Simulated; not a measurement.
# C3H5AlO: single points with varied inputs, part 2 of 2

Gaussian basis; the settings change from run to run.

### 6 wB97/aug-cc-pVTZ

Set apart from the defaults: multiplicity 3, restricted open-shell orbitals, coordinates scaled by 0.96.

in.yaml

```yaml
crystal:
  periodic: [false, false, false]
  atoms:
    - {symbol: C, position_ang: [-0.739963, 0.361985, -0.966872]}
    - {symbol: C, position_ang: [-0.519619, -0.911511, -0.864820]}
    - {symbol: Al, position_ang: [0.562688, -1.082284, 0.587251]}
    - {symbol: C, position_ang: [0.534435, 0.799284, 0.848573]}
    - {symbol: O, position_ang: [-0.270064, 1.267143, -0.181570]}
    - {symbol: H, position_ang: [-1.330171, 0.809337, -1.704869]}
    - {symbol: H, position_ang: [-0.967324, -1.524353, -1.573577]}
    - {symbol: H, position_ang: [1.251609, -2.198225, 1.352686]}
    - {symbol: H, position_ang: [0.101367, 1.134384, 1.745655]}
    - {symbol: H, position_ang: [1.456815, 1.294992, 0.760329]}
basis:
  gaussian: {orbitals: aug-cc-pVTZ}
magnetization: {spin_polarized: false, initial_magnetization: 2}
hamiltonian: {xc: {name: wB97}}
output: {forces: true}
```

On the command line:

```sh
> dft run in.yaml --threads 2 --pin off --events-out ev --progress --plain --max-ram 4352MiB
```

The log of the run (excerpt; [...] marks lines left out):

```text
Functional definition: wB97
  name "wB97"
  cite "Chai & Head-Gordon, J. Chem. Phys. 128, 084106 (2008) doi:10.1063/1.2834918"
  cite "Becke, J. Chem. Phys. 107, 8554 (1997) doi:10.1063/1.475007"
[...]
  # The coefficients of nought are those of the uniform gas.
[...]
      + integral(e_c_pw_opposite_spin*poly(b97_u_opposite, 1, cos1, cos2, cos3, cos4))
1482 factors; their error is unknown
790 factors; integrals over basis functions are off by at most 3.7e-5 eV
[...]
mean field -11831.11632533 eV, -434.7855055372 hartree, gradient 5.0e-5 eV, S^2 2.000000; 6 other end points of the search recorded, 0 dependent functions left out
[...]
reference -11831.11632049 eV, -434.7855053592 hartree; 23, 21 occupied and 326, 328 virtual orbitals, 1482 factors
Total energy: -11831.11632049 eV, -434.7855053592 hartree
Atom 0 at    -0.739963     0.361985    -0.966872 Å, force    -3.360065     6.765849    -3.524047 eV/Å
Atom 1 at    -0.519619    -0.911511    -0.864820 Å, force     1.454973    -6.770692     0.923367 eV/Å
Atom 2 at     0.562688    -1.082284     0.587251 Å, force     1.337441    -1.889434     1.519860 eV/Å
Atom 3 at     0.534435     0.799284     0.848573 Å, force     0.978791    -0.198176     1.320333 eV/Å
Atom 4 at    -0.270064     1.267143    -0.181570 Å, force    -0.061381     1.892265     0.198603 eV/Å
Atom 5 at    -1.330171     0.809337    -1.704869 Å, force    -0.945036     0.597052    -1.204396 eV/Å
Atom 6 at    -0.967324    -1.524353    -1.573577 Å, force    -0.732920    -1.109049    -1.172845 eV/Å
Atom 7 at     1.251609    -2.198225     1.352686 Å, force     0.394940    -0.700515     0.430653 eV/Å
Atom 8 at     0.101367     1.134384     1.745655 Å, force    -0.556880     0.586329     1.498436 eV/Å
Atom 9 at     1.456815     1.294992     0.760329 Å, force     1.490139     0.826371     0.010036 eV/Å
Dipole moment:    -0.126962     0.129319    -0.151488 e Å
```

It took 2.4 min on 2 threads of Arm Neoverse V1, shared host; peak memory 1.8 GiB.

Largest force 8.336 eV/Å, dipole 1.13 D.

### 7 PBEsol/def2-mTZVPP

Options: unrestricted orbitals, a point charge of -1.00 e beside it.

in.yaml

```yaml
crystal:
  periodic: [false, false, false]
  atoms:
    - {symbol: C, position_ang: [-0.770795, 0.377067, -1.007158]}
    - {symbol: C, position_ang: [-0.541270, -0.949490, -0.900854]}
    - {symbol: Al, position_ang: [0.586134, -1.127379, 0.611719]}
    - {symbol: C, position_ang: [0.556703, 0.832588, 0.883930]}
    - {symbol: O, position_ang: [-0.281316, 1.319940, -0.189136]}
    - {symbol: H, position_ang: [-1.385595, 0.843059, -1.775905]}
    - {symbol: H, position_ang: [-1.007629, -1.587867, -1.639143]}
    - {symbol: H, position_ang: [1.303760, -2.289818, 1.409047]}
    - {symbol: H, position_ang: [0.105591, 1.181650, 1.818390]}
    - {symbol: H, position_ang: [1.517516, 1.348950, 0.792009]}
basis:
  gaussian: {orbitals: def2-mTZVPP, point_charges: [{charge: -1.00, position_ang: [5.439, -0.255, -0.089]}]}
magnetization: {spin_polarized: true, initial_magnetization: 0}
hamiltonian: {xc: {name: PBEsol}}
```

Same command.

The log of the run:

```text
Functional definition: PBEsol
  name "PBEsol"
  cite "Perdew et al., Phys. Rev. Lett. 100, 136406 (2008) doi:10.1103/PhysRevLett.100.136406"
  cite "Perdew, Burke & Ernzerhof, Phys. Rev. Lett. 77, 3865 (1996) doi:10.1103/PhysRevLett.77.3865"
  parent pbesol
  exchange = pbesol_x
  correlation = pbesol_c
1224 factors; their error is unknown
mean field evaluation 1: about -11780.0441 eV, gradient 5.3e1 eV
mean field evaluation 2: about -11725.6198 eV, gradient 1.0e2 eV
mean field evaluation 4: about -11791.6106 eV, gradient 2.0e1 eV
mean field evaluation 8: about -11793.4354 eV, gradient 2.9e-1 eV
mean field evaluation 16: about -11793.4133 eV, gradient 5.7e-4 eV
mean field -11793.41329952 eV, -433.3999448948 hartree, gradient 2.9e-5 eV, S^2 0.000000; 0 other end points of the search recorded, 0 dependent functions left out
reference -11793.41334188 eV, -433.3999464513 hartree; 22, 22 occupied and 106, 106 virtual orbitals, 1224 factors
Total energy: -11793.41334188 eV, -433.3999464513 hartree
```

Wall time 3.1 s (2 threads of Arm Neoverse V1, shared host).

⟨S²⟩ 0.000.

### 8 BLYP/def2-mTZVP

This run has multiplicity 3, a point charge of -1.00 e beside it, D4 dispersion.

Changes to in.yaml since step 7:

```diff
@@ -14,4 +14,5 @@
 basis:
-  gaussian: {orbitals: def2-mTZVPP, point_charges: [{charge: -1.00, position_ang: [5.439, -0.255, -0.089]}]}
-magnetization: {spin_polarized: true, initial_magnetization: 0}
-hamiltonian: {xc: {name: PBEsol}}
+  gaussian: {orbitals: def2-mTZVP, point_charges: [{charge: -1.00, position_ang: [4.031, -0.643, 0.504]}]}
+magnetization: {spin_polarized: true, initial_magnetization: 2}
+hamiltonian: {xc: {name: BLYP}, dispersion: d4}
+output: {forces: true}
```

Launched as before.

The log of the run (excerpt; [...] marks lines left out):

```text
Functional definition: BLYP
  name "BLYP"
  cite "Becke, Phys. Rev. A 38, 3098 (1988) doi:10.1103/PhysRevA.38.3098"
  cite "Lee, Yang & Parr, Phys. Rev. B 37, 785 (1988) doi:10.1103/PhysRevB.37.785"
[...]
1155 factors; their error is unknown
[...]
mean field -11831.92020558 eV, -434.8150475917 hartree, gradient 1.7e-5 eV, S^2 2.003971; 6 other end points of the search recorded, 0 dependent functions left out
[...]
reference -11831.92058486 eV, -434.8150615296 hartree; 23, 21 occupied and 95, 97 virtual orbitals, 1155 factors
Total energy: -11832.39457794 eV, -434.8324804543 hartree
Atom 0 at    -0.770795     0.377067    -1.007158 Å, force    -2.526889     4.412378    -2.971343 eV/Å
Atom 1 at    -0.541270    -0.949490    -0.900854 Å, force     0.936142    -4.014625     0.655762 eV/Å
Atom 2 at     0.586134    -1.127379     0.611719 Å, force     1.502998    -1.149139     1.224966 eV/Å
Atom 3 at     0.556703     0.832588     0.883930 Å, force     0.811046    -0.126112     1.058722 eV/Å
Atom 4 at    -0.281316     1.319940    -0.189136 Å, force    -0.071710     0.779929     0.224033 eV/Å
Atom 5 at    -1.385595     0.843059    -1.775905 Å, force    -0.099223     0.104079    -0.087089 eV/Å
Atom 6 at    -1.007629    -1.587867    -1.639143 Å, force    -0.089483    -0.187035    -0.154490 eV/Å
Atom 7 at     1.303760    -2.289818     1.409047 Å, force    -0.202714    -0.138255    -0.069353 eV/Å
Atom 8 at     0.105591     1.181650     1.818390 Å, force    -0.117324     0.230988     0.180386 eV/Å
Atom 9 at     1.517516     1.348950     0.792009 Å, force     0.267956    -0.001196    -0.017595 eV/Å
Dipole moment:     0.445209     0.079407    -0.072733 e Å
```

It took 8 s on 2 threads of Arm Neoverse V1, shared host.

Largest force 5.889 eV/Å, dipole 2.20 D, ⟨S²⟩ 2.004.

### 9 BHLYP/def2-TZVP

Set apart from the defaults: multiplicity 3, restricted open-shell orbitals, atoms shaken by 0.08 Å, D4 dispersion, high accuracy.

in.yaml

```yaml
crystal:
  periodic: [false, false, false]
  atoms:
    - {symbol: C, position_ang: [-0.779913, 0.520032, -1.137290]}
    - {symbol: C, position_ang: [-0.552604, -0.996213, -0.857022]}
    - {symbol: Al, position_ang: [0.645617, -1.257061, 0.507966]}
    - {symbol: C, position_ang: [0.511817, 0.871464, 0.814325]}
    - {symbol: O, position_ang: [-0.391301, 1.144508, -0.121673]}
    - {symbol: H, position_ang: [-1.316823, 0.912169, -1.718171]}
    - {symbol: H, position_ang: [-0.918413, -1.541016, -1.660744]}
    - {symbol: H, position_ang: [1.131586, -2.185753, 1.389510]}
    - {symbol: H, position_ang: [0.041609, 1.051484, 1.782882]}
    - {symbol: H, position_ang: [1.414296, 1.397317, 0.888213]}
basis:
  gaussian: {orbitals: def2-TZVP}
magnetization: {spin_polarized: false, initial_magnetization: 2}
hamiltonian: {xc: {name: BHLYP}, dispersion: d4}
accuracy: high
output: {forces: true}
```

Same command.

The log of the run (excerpt; [...] marks lines left out):

```text
Functional definition: BHLYP
  name "BHLYP"
  cite "Becke, J. Chem. Phys. 98, 1372 (1993) doi:10.1063/1.464304"
  cite "Becke, Phys. Rev. A 38, 3098 (1988) doi:10.1103/PhysRevA.38.3098"
  cite "Lee, Yang & Parr, Phys. Rev. B 37, 785 (1988) doi:10.1103/PhysRevB.37.785"
[...]
3504 factors; integrals over basis functions are off by at most 3.7e-9 eV
[...]
mean field -11828.52771724 eV, -434.6903759447 hartree, gradient 6.3e-8 eV, S^2 2.000000; 1 other end points of the search recorded, 0 dependent functions left out
[...]
reference -11828.52774640 eV, -434.6903770161 hartree; 23, 21 occupied and 168, 170 virtual orbitals, 3504 factors
Total energy: -11828.79204295 eV, -434.7000897353 hartree
Atom 0 at    -0.779913     0.520032    -1.137290 Å, force     8.086877   -10.104848     6.455179 eV/Å
Atom 1 at    -0.552604    -0.996213    -0.857022 Å, force    -0.605478     1.652907    -1.922399 eV/Å
Atom 2 at     0.645617    -1.257061     0.507966 Å, force    -1.016029     4.475268    -0.882617 eV/Å
Atom 3 at     0.511817     0.871464     0.814325 Å, force     0.797858    -4.486082     2.965152 eV/Å
Atom 4 at    -0.391301     1.144508    -0.121673 Å, force    -1.274525     6.325167     1.075033 eV/Å
Atom 5 at    -1.316823     0.912169    -1.718171 Å, force    -7.859557     5.418307    -8.090873 eV/Å
Atom 6 at    -0.918413    -1.541016    -1.660744 Å, force    -0.726429    -1.373704    -0.969299 eV/Å
Atom 7 at     1.131586    -2.185753     1.389510 Å, force     1.528491    -3.125329     2.403677 eV/Å
Atom 8 at     0.041609     1.051484     1.782882 Å, force    -0.006120    -0.020699    -0.022880 eV/Å
Atom 9 at     1.414296     1.397317     0.888213 Å, force     1.074912     1.239014    -1.010972 eV/Å
Dipole moment:     0.107296    -0.230548    -0.064948 e Å
```

Run time: 39 s. Hardware: 2 threads of Arm Neoverse V1, shared host; peak memory 1.2 GiB.

Largest force 14.463 eV/Å, dipole 1.26 D.

### 10 The runs in one table

| level | charge | multiplicity | geometry | functions | energy (eV) | time |
| --- | --- | --- | --- | --- | --- | --- |
| BLYP/cc-pVTZ-DK | -1 | 2 | relaxed | 224 | -11849.766 | 9 s |
| revPBE0/ANO-RCC-VTZP | -1 | 2 | relaxed | 224 | -11848.182 | 66 s |
| MP2/6-31++G** | 0 | 1 | scaled | 129 | -11803.976 | 1.6 s |
| B3LYP5/def2-SVP | 1 | 2 | shaken | 99 | -11810.547 | 19 s |
| wB97/aug-cc-pVTZ | 0 | 3 | scaled | 349 | -11831.116 | 2.4 min |
| PBEsol/def2-mTZVPP | 0 | 1 | relaxed, point charge | 128 | -11793.413 | 3.1 s |
| BLYP/def2-mTZVP | 0 | 3 | relaxed, point charge | 118 | -11832.395 | 8 s |
| BHLYP/def2-TZVP | 0 | 3 | shaken | 191 | -11828.792 | 39 s |

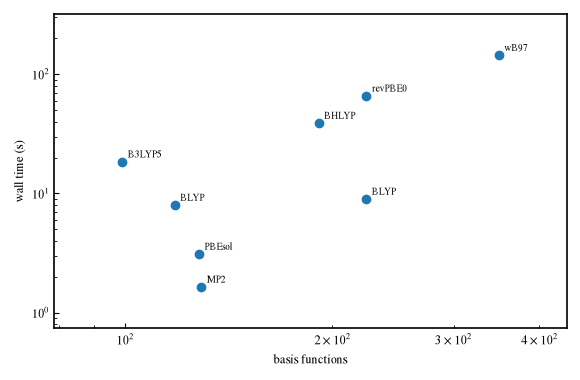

Wall time against the number of basis functions (shared host).

### 11 What came out

What follows sums up all 2 parts.

```
quantity                      value
    runs                          8
quickest       MP2/6-31++G**, 1.6 s
 slowest  wB97/aug-cc-pVTZ, 2.4 min
```

**Reading.** The runs differ in state or geometry as well as level, so their energies can't be set against each other. wB97/aug-cc-pVTZ took 88 times as long as MP2/6-31++G**. The jobs differ in tasks and options as well as level.
